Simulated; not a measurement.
Single-point calculation of Bi2Pd

- system: Bi2Pd (slab, 3 atoms in the cell)
- method: DFT PBE+D3(BJ), scalar-relativistic, plane waves, PAW, no spin polarisation

The structure derives from an entry of the Crystallography Open Database. It belongs to a series of runs on one base structure; here: one layer taken out of the bulk. Figures and captions count atoms from 1; the log counts them from 0 in places.

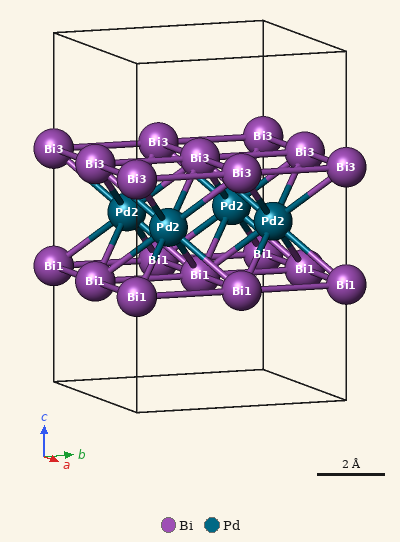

Figure 1. The structure (ball-and-stick view of the 2 × 2 repeat of the cell, with the vacuum cut short, seen slightly off an axis; atoms are numbered from 1 in the order of the input).

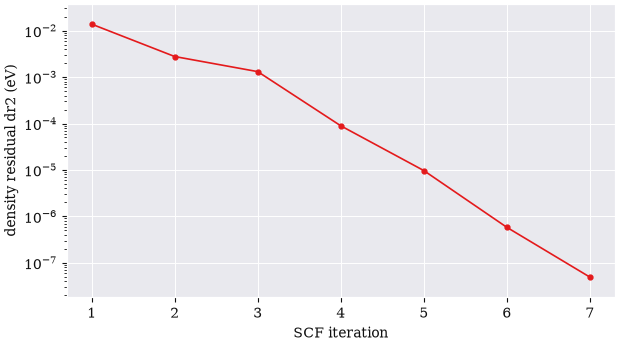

Figure 2. Convergence of the self-consistent field: density residual dr2 against the SCF iteration. The residual falls at every step.

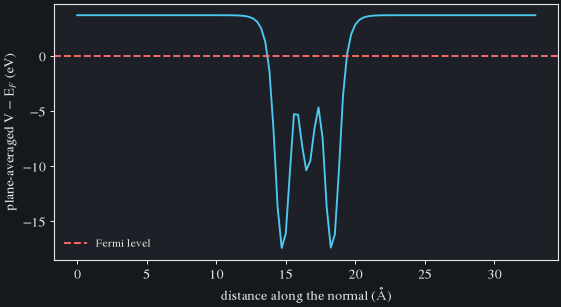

Figure 3. Plane average of the electrostatic potential energy of an electron across the cell, from the Fermi level. The vacuum level lies 3.72 eV above the Fermi level.

These pictures come from the run below.

### Input
```yaml
crystal:
  lattice:
    - [3.3666693419, 0.0, 0.0]
    - [0.0, 3.3666693419, 0.0]
    - [0.0, 0.0, 33.0916000402]
  atoms:
    - { symbol: Bi, position: [0.0, 0.0, 0.44642447] }
    - { symbol: Pd, position: [0.5, 0.5, 0.5] }
    - { symbol: Bi, position: [0.0, 0.0, 0.55357553] }
  periodic: [true, true, false]
basis:
  ecutwfc: 420
kpoints:
  mp_grid: { grid: [6, 6, 1] }
hamiltonian:
  xc: pbe
  dispersion: d3bj
scf:
  occupations: { method: gaussian, width: 0.1 }
output:
  forces: true
  stress: true
  eigenvalues: true
```

Launched with:
```bash
dft run input.yaml --threads 4 --pin off --max-ram 10240MiB --backend cpu --events-out ev --progress --plain --runs-dir out
```

### Output
```
Engine: dft, aarch64-unknown-linux-gnu
Pseudopotentials: kind: paw
Pseudopotential: Bi, paw, valence charge 15, recommended cutoff 420 eV (normal), Bi.paw
Pseudopotential: Pd, paw, valence charge 18, recommended cutoff 420 eV (normal), Pd.paw
Functional definition: PBE
  parameter kappa = 0.804
  parameter beta = 0.06672455060314922
  exchange = pbe_x(kappa = kappa, mu = beta*pi^2/3)
  correlation = pbe_c(beta = beta)
Crystal: 3 atoms, lattice volume = 375.075 Å³
Basis set: ecut = 420 eV, 7327 PW (Γ), exchange–correlation on 48×48×450 points (8 copies of the dense FFT grid, shifted against one another)
Bands: 29, of which v1, the nominal top of the filled ones, is band 24 counted from 1 (23 counted from 0)
Symmetry: 16 space group operations
Space group: P4/mmm (ITA 123), of the structure as read, at distance tolerance 7.2e-5 Å
k-points: 10 of 36
Non-local potential: Bi, projectors of the file, l = 0: 2, l = 1: 2, l = 2: 2, l = 3: 2
Non-local potential: Pd, projectors of the file, l = 0: 2, l = 1: 2, l = 2: 2, l = 3: 1
PAW form: soft (Blöchl's): semilocal exchange-correlation on the pseudo side does not see the compensation charge
PAW one-centre angular grid: Bi, 590 points (default); XC on 64 Gauss nodes
PAW one-centre angular grid: Pd, 590 points (default); XC on 64 Gauss nodes
Initial density: superposition of atomic densities (neutral atoms: chi_scale 0, normalization atom), corrected by the library's trained network
Initial wavefunctions: pseudopotential atomic-orbital guess
Functional: x = pbe(κ = 0.804, μ = 0.2195149727645171), c = pbe(β = 0.06672455060314922)
SCF iter   1: F=—  HF=-31767.447093 eV  |F-HF|=—  |Δ(HF+E_count)|=         —  Δρ=1.13e-3  dr2=1.38e-2  ethr=1.77e-3  ⟨swp⟩=14.9  Hψ=2301  notcnv=0
preconditioner: auto → LDOS  [metal: Δε(μ)=0.069 eV  Ē_g=16.549 eV  σ=0.100 eV  W_gap=0.36  n_scr=40 (ndim 8)  ℏωp=12.1 eV  f_vac=0.760  D(μ)=3.05/eV (n_scr^D=12)  β→1.0]
SCF iter   2: F=—  HF=-31767.449404 eV  |F-HF|=—  |Δ(HF+E_count)|=   2.31e-3  Δρ=6.44e-4  dr2=2.77e-3  ethr=2.87e-5  ⟨swp⟩=3.2  Hψ=710  notcnv=0  defer=4
SCF iter   3: F=—  HF=-31767.449286 eV  |F-HF|=—  |Δ(HF+E_count)|=   1.18e-4  Δρ=4.44e-4  dr2=1.31e-3  ethr=5.78e-6  ⟨swp⟩=3.1  Hψ=662  notcnv=0  defer=4
SCF iter   4: F=—  HF=-31767.449018 eV  |F-HF|=—  |Δ(HF+E_count)|=   2.68e-4  Δρ=9.85e-5  dr2=8.92e-5  ethr=2.72e-6  ⟨swp⟩=2.2  Hψ=487  notcnv=0  defer=4
SCF iter   5: F=—  HF=-31767.448971 eV  |F-HF|=—  |Δ(HF+E_count)|=   4.66e-5  Δρ=2.71e-5  dr2=9.69e-6  ethr=1.86e-7  ⟨swp⟩=3.4  Hψ=573  notcnv=0  defer=3
SCF iter   6: F=—  HF=-31767.448972 eV  |F-HF|=—  |Δ(HF+E_count)|=   8.77e-7  Δρ=8.47e-6  dr2=5.81e-7  ethr=2.02e-8  ⟨swp⟩=3.3  Hψ=605  notcnv=0  defer=3
SCF iter   7: F=-31767.448972 eV  HF=-31767.448972 eV  |F-HF|=2.35e-8  |Δ(HF+E_count)|=   4.98e-8  Δρ=2.39e-6  dr2=4.92e-8  ethr=2.08e-10  ⟨swp⟩=16.9  Hψ=2139  notcnv=0
SCF 1 converged in 7 iterations: F = -31767.448972 eV  dr2 = 4.92e-8
  greatest PAW one-centre occupation: 0.999 electrons in one spin orbital (limit 2), on the Pd atom at site 1 (counted from 0), in its partial waves of l = 0
SCF converged after 7 iterations
Free energy (F): -31767.448972 eV
Harris-Foulkes:  -31767.448972 eV  (|F-HF|=2.35e-8)
Internal energy: -31767.433333 eV  (E = F + TS)
E sigma→0 (E₀):  -31767.441153 eV
Entropy (-TS):   -0.015639 eV (-5.213 meV/atom)
Fermi energy:    -3.718212 eV
--- Per-component energies (eV) ---
  E_band       = -1211.319017
  E_kinetic    = 1119.024342
  E_local      = -125760.297389  (includes V_loc(G=0)·N_el)
  E_nonlocal   = 1338.053892
  E_hartree    = 61747.535602
  E_xc         = -470.750586
  E_vxc        = -499.462701  (∫ρ·V_xc dr)
  E_paw        = -25078.058980  (= ΣΔE_a)
  E_vpaw       = -903.761099  (= ΣTr[D̂ρ^β])
  E_aug_tail   = -0.000686  (compensation charges beyond the density's cutoff)
  E_ewald      = 55338.196507
  E_disp       = -1.136035  (pairwise vdW)
  E_smearing   = -0.015639  (= −TS)
  E_closure    = 0.000000  (closes the sum)
  Σ components = -31767.448972   (vs F -31767.448972, Δ=0.00e0)
--- Forces (eV/Å), atoms counted from 1 ---
  atom   1  Bi     0.00000000     0.00000000    -0.03920620
  atom   2  Pd     0.00000000    -0.00000000     0.00000000
  atom   3  Bi    -0.00000000     0.00000000     0.03920620
  max |Σ_I F_I| component: 6.94e-18 eV/Å
--- 2D stress c σ (N/m, compression-positive) ---
       -2.223770      -0.000000      -0.000000
       -0.000000      -2.223770      -0.000000
        0.000000       0.000000       0.000000
  P = ½ c Tr σ = -2.2238 N/m
--- Band table (eV; the first three rows and the last of 10) ---
  k-point 0: bands = ["-88.5349", "-54.2911", "-54.2775", "-54.2775", "-27.1125", "-27.1081", "-27.0112", "-26.9463", "-26.9008", "-26.9008", "-26.8846", "-26.8846", "-26.8793", "-26.8765", "-16.8918", "-15.9665", "-9.0795", "-7.7181", "-6.9794", "-6.9794", "-6.4028", "-6.3338", "-5.2335", "-1.7067 (-1.7067°)", "-1.7067 (-1.7067°)", "-1.0687 (-1.0688°)", "-0.4075", "0.2157", "0.2157"]
  k-point 1: bands = ["-88.5346", "-54.2906", "-54.2830", "-54.2771", "-27.0798", "-27.0740", "-26.9898", "-26.9264", "-26.9204", "-26.9004", "-26.9004", "-26.8940", "-26.8928", "-26.8825", "-16.5638", "-15.7034", "-8.7209", "-7.6799", "-7.2827", "-6.8960", "-6.6130", "-6.4308", "-4.7312", "-4.0585", "-2.6772", "-1.1285 (-1.1285°)", "-0.5512 (-0.5516°)", "0.0028", "0.3563"]
  k-point 2: bands = ["-88.5342", "-54.2938", "-54.2896", "-54.2763", "-27.0479", "-27.0301", "-26.9594", "-26.9322", "-26.9246", "-26.9236", "-26.9131", "-26.8995", "-26.8790", "-26.8618", "-15.7065", "-15.0419", "-8.6732", "-7.7950", "-7.7585", "-6.9647", "-6.7292", "-6.7159", "-6.0233", "-5.3969", "-3.0741", "-0.0756 (-0.0756°)", "0.2226 (0.2226°)", "0.5580", "0.6843"]
  k-point 9: bands = ["-88.5330", "-54.2972", "-54.2972", "-54.2873", "-27.0198", "-27.0114", "-26.9646", "-26.9646", "-26.9459", "-26.9459", "-26.8960", "-26.8248", "-26.7898", "-26.7886", "-13.8011", "-12.7763", "-8.6756", "-8.6756", "-7.5899", "-7.3545", "-7.3545", "-6.6979", "-5.7883", "-4.0095", "-4.0095", "-2.1810", "-2.0576", "-1.5599", "-0.8775"]
  ° read free of the cell's end (the report's vacuum.weakly_bound_levels)
```

### Key numbers

| quantity | value |
| --- | --- |
| outcome | converged |
| electrons treated | 48 |
| free energy | −31767.4490 eV |
| work function, top face | 3.72 eV |
| work function, bottom face | 3.72 eV |
| Fermi energy | −3.718 eV |
| gap on the k-point mesh | none (metallic) |
| work function (upper face) | 3.72 eV |
| largest force (length of the vector) | 0.039 eV/Å |
| hardware | 4 threads of Arm Neoverse V1, 24 GiB of memory available, shared host |
| wall time | 2.3 s (CPU time 8.2 s) |
| peak memory | 0.7 GiB |

### Notes

Spin–orbit coupling is left out, which matters for Bi.
